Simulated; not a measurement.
# Cd on the Zn site in ZnO: how the atoms around it move

Cd on the Zn site in ZnO, a crystal with space group P6₃mc: neutral, in a supercell of 72 atoms. The atoms were relaxed with r²SCAN.

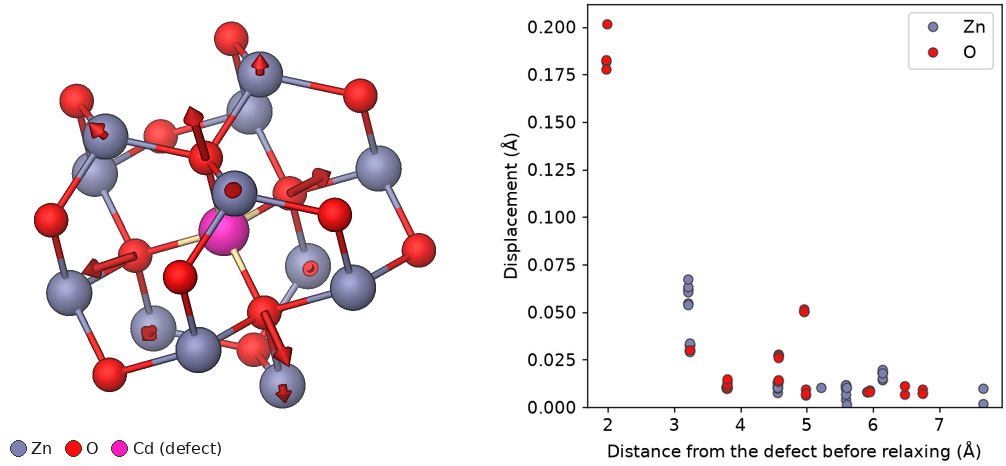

Left: the surroundings of the defect before relaxing, with arrows 7 times as long as the displacements. Right: how far each other atom moves.

The nearest neighbours of the Cd atom are four O. Their distance from it grows from 1.97 to 2.16 Å on average. The largest displacement of another atom is 0.20 Å; beyond 4.9 Å, half the shortest distance between a defect and its periodic image, no atom moves by more than 0.06 Å.

Cost of the run (relaxation of atoms, r2SCAN, Zn35CdO36, 72 atoms, k-mesh 1×1×1, cutoff 500 eV): 3.6 min of wall time on 4 threads of Arm Neoverse V1, shared host.
